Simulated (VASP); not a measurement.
# Lattice vibrations of TlGaSe2, part 4 of 4

Wanted: whether TlGaSe2 is dynamically stable, and its vibrational spectrum. The start is a cell from a database of measured crystal structures.

VASP 6.6.1; PBEsol; plane waves and PAW (Tl, Se, Ga).

So far. Step 2 (Relax the host): The run ended after 9 ionic steps, 0.123 eV below its first step, once forces and stress met EDIFFG = -0.02. Step 3 (Tight relaxation): The run ended after 5 ionic steps, 0.000 eV below its first step, once forces and stress met EDIFFG = -0.002.

## Step 5: Force constants in the supercell (continued)

From OUTCAR (step 5):

```text
  LATTYP: Found a simple tetragonal cell.
 ALAT       =     7.9406006322
 C/A-ratio  =     1.6110964638

 Found      6 irreducible k-points:

   k-points           NKPTS =      6   k-points in BZ     NKDIM =      6   number of bands    NBANDS=     89

   dimension x,y,z NGX =    48 NGY =   48 NGZ =   80
   dimension x,y,z NGXF=    96 NGYF=   96 NGZF=  160

   ENCUT  =  350.0 eV  25.72 Ry    5.07 a.u.  12.11 12.11 19.51*2*pi/ulx,y,z

   NELECT =     144.0000    total number of electrons

 E-fermi :   3.0036

 k-point     1 :       0.0000    0.0000    0.0000
  band No.  band energies     occupation
    ...
     68       1.8137      2.00000
     69       2.0134      2.00000
     70       2.5578      2.00000
     71       2.5630      2.00000
     72       2.8925      1.99832
     73       3.1140      0.00178
     74       4.3852      0.00000
     75       4.3874      0.00000
     76       5.1893      0.00000
     77       5.1907      0.00000
    ...

 k-point     2 :       0.5000    0.0000    0.0000
  band No.  band energies     occupation
    ...
     68       1.7922      2.00000
     69       1.7965      2.00000
     70       1.7985      2.00000
     71       2.1260      2.00000
     72       2.1261      2.00000
     73       4.2976      0.00000
     74       4.2976      0.00000
     75       4.7118      0.00000
     76       4.7125      0.00000
     77       4.7449      0.00000
    ...

  energy-cutoff  :      350.00
  volume of cell :      806.64
      direct lattice vectors                 reciprocal lattice vectors
     7.940600632  0.000000000  0.000000000     0.125935058  0.000000000  0.000000000
     0.000000000  7.940600632  0.000000000     0.000000000  0.125935058  0.000000000
     0.000000000  0.000000000 12.793073599     0.000000000  0.000000000  0.078167298

 POSITION                                       TOTAL-FORCE (eV/Angst)
 -----------------------------------------------------------------------------------
      0.00000      0.00000      1.59913        -0.000000     -0.000000      0.006960
      0.00000      0.00000      7.99567        -0.000000     -0.000000     -0.002739
      3.97030      3.97030      4.79740        -0.000000     -0.000000     -0.002340
      3.97030      3.97030     11.19394        -0.000000     -0.000000     -0.002365
      0.00000      0.00000      4.79740        -0.000000     -0.000000     -0.002340
      0.00000      0.00000     11.19394        -0.000000     -0.000000     -0.002365
      3.97030      3.97030      7.99567        -0.000000     -0.000000     -0.002739
      3.97030      3.97030      1.59913        -0.000000     -0.000000      0.006960
      1.31101      2.65929      0.00000         0.010393     -0.010393     -0.035334
      1.31101      2.65929      6.39654        -0.015594      0.015594      0.004565
      5.28131      6.62959      3.19827        -0.014879      0.014879     -0.001677
      5.28131      6.62959      9.59481        -0.015201      0.015201      0.002231
      6.62959      2.65929      3.19827         0.040377      0.040377     -0.034100
      6.62959      2.65929      9.59481         0.015898      0.015898      0.004586
      2.65929      6.62959      6.39654         0.016291      0.016291      0.002225
      2.65929      6.62959      0.00000         0.016607      0.016607     -0.001657
      2.65929      1.31101      3.19827         0.014879     -0.014879     -0.001677
      2.65929      1.31101      9.59481         0.015201     -0.015201      0.002231
      6.62959      5.28131      6.39654         0.015594     -0.015594      0.004565
      6.62959      5.28131      0.00000        -0.010393      0.010393     -0.035334
      5.28131      1.31101      0.00000        -0.016607     -0.016607     -0.001657
      5.28131      1.31101      6.39654        -0.016291     -0.016291      0.002225
      1.31101      5.28131      3.19827        -0.040377     -0.040377     -0.034100
      1.31101      5.28131      9.59481        -0.015898     -0.015898      0.004586
      0.00000      3.97030      1.58413        -0.000000     -0.000000      0.176707
      0.00000      3.97030      7.99567        -0.000000     -0.000000     -0.005146
      3.97030      0.00000      4.79740        -0.000000     -0.000000     -0.001313
      3.97030      0.00000     11.19394        -0.000000     -0.000000     -0.001346
      3.97030      0.00000      1.59913        -0.000000     -0.000000      0.006015
      3.97030      0.00000      7.99567        -0.000000     -0.000000     -0.003985
      0.00000      3.97030      4.79740        -0.000000     -0.000000     -0.025543
      0.00000      3.97030     11.19394        -0.000000     -0.000000     -0.026100
 -----------------------------------------------------------------------------------
    total drift:                               -0.000006      0.000001     -0.000090

  FREE ENERGIE OF THE ION-ELECTRON SYSTEM (eV)
  ---------------------------------------------------
  free  energy   TOTEN  =      -126.9283521123 eV

  energy  without entropy=     -126.9282980609  energy(sigma->0) =     -126.92832509

 Eigenvectors and eigenvalues of the dynamical matrix
 ----------------------------------------------------

   1 f  =    8.244109 THz    51.799266 2PiTHz  274.993883 cm-1    34.094881 meV
             X         Y         Z           dx          dy          dz
[...]
3.970300  3.970300  4.797403     0.000000   -0.000000   -0.009459
      3.970300  3.970300 11.193939     0.000000   -0.000000   -0.009459
      0.000000  0.000000  4.797403    -0.000000   -0.000000   -0.009459
      0.000000  0.000000 11.193939    -0.000000    0.000000   -0.009459
      3.970300  3.970300  7.995671     0.000000   -0.000000    0.009459
      3.970300  3.970300  1.599134     0.000000   -0.000000    0.009459
      1.311007  2.659293  0.000000     0.092938   -0.092938   -0.000000
      1.311007  2.659293  6.396537     0.092938   -0.092938    0.000000
      5.281307  6.629594  3.198268    -0.092938    0.092938    0.000000
      5.281307  6.629594  9.594805    -0.092938    0.092938   -0.000000
      6.629594  2.659293  3.198268     0.092938    0.092938    0.000000
      6.629594  2.659293  9.594805     0.092938    0.092938   -0.000000
      2.659293  6.629594  6.396537    -0.092938   -0.092938    0.000000
      2.659293  6.629594  0.000000    -0.092938   -0.092938   -0.000000
      2.659293  1.311007  3.198268     0.092938   -0.092938    0.000000
      2.659293  1.311007  9.594805     0.092938   -0.092938   -0.000000
      6.629594  5.281307  6.396537    -0.092938    0.092938    0.000000
      6.629594  5.281307  0.000000    -0.092938    0.092938   -0.000000
      5.281307  1.311007  0.000000     0.092938    0.092938   -0.000000
      5.281307  1.311007  6.396537     0.092938    0.092938    0.000000
      1.311007  5.281307  3.198268    -0.092938   -0.092938    0.000000
      1.311007  5.281307  9.594805    -0.092938   -0.092938   -0.000000
      0.000000  3.970300  1.599134    -0.000000   -0.000000    0.300600
      0.000000  3.970300  7.995671    -0.000000    0.000000    0.300600
      3.970300  0.000000  4.797403     0.000000    0.000000   -0.300600
      3.970300  0.000000 11.193939     0.000000    0.000000   -0.300600
      3.970300  0.000000  1.599134     0.000000    0.000000    0.300600
      3.970300  0.000000  7.995671    -0.000000    0.000000    0.300600
      0.000000  3.970300  4.797403    -0.000000    0.000000   -0.300600
      0.000000  3.970300 11.193939    -0.000000   -0.000000   -0.300600

   3 f  =    7.891073 THz    49.581072 2PiTHz  263.217851 cm-1    32.634840 meV
             X         Y         Z           dx          dy          dz
      0.000000  0.000000  1.599134    -0.000000    0.000000   -0.025322
      0.000000  0.000000  7.995671    -0.000000    0.000000    0.025322
      3.970300  3.970300  4.797403     0.000000   -0.000000   -0.000000
      3.970300  3.970300 11.193939     0.000000   -0.000000    0.000000
      0.000000  0.000000  4.797403    -0.000000    0.000000   -0.000000
      0.000000  0.000000 11.193939    -0.000000    0.000000    0.000000
      3.970300  3.970300  7.995671     0.000000   -0.000000    0.025322
      3.970300  3.970300  1.599134     0.000000    0.000000   -0.025322
      1.311007  2.659293  0.000000    -0.074308    0.074308    0.099743
      1.311007  2.659293  6.396537     0.074308   -0.074308   -0.099743
      5.281307  6.629594  3.198268     0.074308   -0.074308    0.099743
      5.281307  6.629594  9.594805    -0.074308    0.074308   -0.099743
      6.629594  2.659293  3.198268    -0.074308   -0.074308    0.099743
      6.629594  2.659293  9.594805     0.074308    0.074308   -0.099743
      2.659293  6.629594  6.396537    -0.074308   -0.074308   -0.099743
      2.659293  6.629594  0.000000     0.074308    0.074308    0.099743
      2.659293  1.311007  3.198268    -0.074308    0.074308    0.099743
      2.659293  1.311007  9.594805     0.074308   -0.074308   -0.099743
      6.629594  5.281307  6.396537    -0.074308    0.074308   -0.099743
      6.629594  5.281307  0.000000     0.074308   -0.074308    0.099743
      5.281307  1.311007  0.000000    -0.074308   -0.074308    0.099743
      5.281307  1.311007  6.396537     0.074308    0.074308   -0.099743
      1.311007  5.281307  3.198268     0.074308    0.074308    0.099743
      1.311007  5.281307  9.594805    -0.074308   -0.074308   -0.099743
      0.000000  3.970300  1.599134    -0.000000   -0.000000   -0.406683
      0.000000  3.970300  7.995671    -0.000000   -0.000000    0.406683
      3.970300  0.000000  4.797403     0.000000    0.000000   -0.000000
      3.970300  0.000000 11.193939     0.000000    0.000000    0.000000
      3.970300  0.000000  1.599134     0.000000    0.000000   -0.406683
      3.970300  0.000000  7.995671     0.000000    0.000000    0.406683
      0.000000  3.970300  4.797403    -0.000000   -0.000000   -0.000000
      0.000000  3.970300 11.193939    -0.000000    0.000000    0.000000

   4 f  =    7.891073 THz    49.581072 2PiTHz  263.217851 cm-1    32.634840 meV
             X         Y         Z           dx          dy          dz
      0.000000  0.000000  1.599134     0.000000   -0.000000    0.000000
      0.000000  0.000000  7.995671     0.000000    0.000000   -0.000000
      3.970300  3.970300  4.797403    -0.000000   -0.000000   -0.025322
      3.970300  3.970300 11.193939    -0.000000    0.000000    0.025322
      0.000000  0.000000  4.797403     0.000000    0.000000   -0.025322
      0.000000  0.000000 11.193939     0.000000   -0.000000    0.025322
      3.970300  3.970300  7.995671    -0.000000   -0.000000   -0.000000
      3.970300  3.970300  1.599134    -0.000000    0.000000    0.000000
      1.311007  2.659293  0.000000    -0.074308    0.074308   -0.099743
    [... 3240 further lines ...]
      3.970300  0.000000  7.995671    -0.000000   -0.000000   -0.000000
      0.000000  3.970300  4.797403    -0.000000    0.000000   -0.000000
      0.000000  3.970300 11.193939    -0.000000    0.000000   -0.000000

 ELASTIC MODULI CONTR FROM IONIC RELAXATION (kBar)
 Direction    XX          YY          ZZ          XY          YZ          ZX
 --------------------------------------------------------------------------------
 XX           0.0000      0.0000      0.0000      0.0000      0.0000      0.0000
 YY           0.0000      0.0000      0.0000      0.0000      0.0000      0.0000
 ZZ           0.0000      0.0000      0.0000      0.0000      0.0000      0.0000
 XY           0.0000      0.0000      0.0000      0.0000      0.0000      0.0000
 YZ           0.0000      0.0000      0.0000      0.0000      0.0000      0.0000
 ZX           0.0000      0.0000      0.0000      0.0000      0.0000      0.0000
 --------------------------------------------------------------------------------

[... 2 parts as in an earlier step ...]

[... 7 further parts left out ...]
```

The last energy, forces, stress and levels in OUTCAR belong to the last displaced cell, not to the cell of POSCAR.

This step gave:

* electrons: 144
* lowest frequency: -20.83 cm⁻¹
* highest frequency: 275.0 cm⁻¹
* dynamically stable: no

No long-range dipole term. Phonon branches along the path, in cm⁻¹:

```
    point  branch 1  branch 2  branch 3  branch 4  branch 21  branch 22  branch 23  branch 24
        Γ       -21         0         0         0        211        237        237        275
        X        17        25        25        35        214        241        246        273
        M        17        22        22        34        217        250        250        272
        Γ       -21         0         0         0        211        237        237        275
        Z        22        22        31        34        223        248        248        273
        P        34        34        38        38        240        240        257        257
        N        28        28        35        35        240        240        257        257
       Z1        22        22        31        34        223        248        248        273
        M        17        22        22        34        217        250        250        272
jump to X        17        25        25        35        214        241        246        273
        P        34        34        38        38        240        240        257        257
```

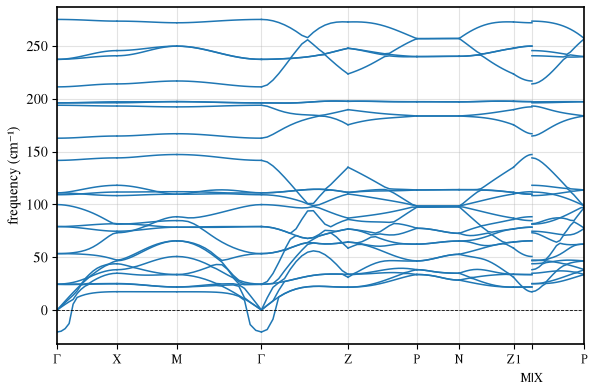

Phonon branches along the path.

The density of states is left out, since its tetrahedron sum missed flat branches; the thermal sums count the modes directly.

## Step 6: Summary of results

```
highest frequency : 275 cm⁻¹
lowest frequency  : -20.8 cm⁻¹
```

**Reading.** The spectrum reaches 275 cm⁻¹, and its lowest point lies at -21 cm⁻¹. Imaginary modes (printed as negative) make the structure unstable in the harmonic picture at these settings. Where their wave vectors fit the supercell they are computed directly; elsewhere they may come from the interpolation. Frequencies between the wave vectors that fit the supercell are interpolated.

Run times and hardware (VASP, PBEsol, TlGaSe2, cutoff 350 eV), all on 4 MPI ranks of AMD EPYC 7R43 (Zen 3), shared host:

| run | atoms | k-mesh | wall time |
| --- | --- | --- | --- |
| cell relaxation | 8 | 4×4×4 | 85 s |
| cell relaxation | 8 | 6×6×6 | 6.5 min |
| finite displacements | 32 | 2×2×2 | 80 min |

[Lines on the potential files, build, host, timing and source positions are cut from VASP's logs without a mark.]

[Logs are printed without paths, hosts, clocks, repeated set-up lines and the standing remarks that a program may print on its own settings, such as how far it seeks lower states.]

[Hosts, paths, dates, database ids (printed as entryN), source tags and the programs' standing remarks are cut or masked in the printed files.]

[Runs that stopped without an error message from VASP are left out.]
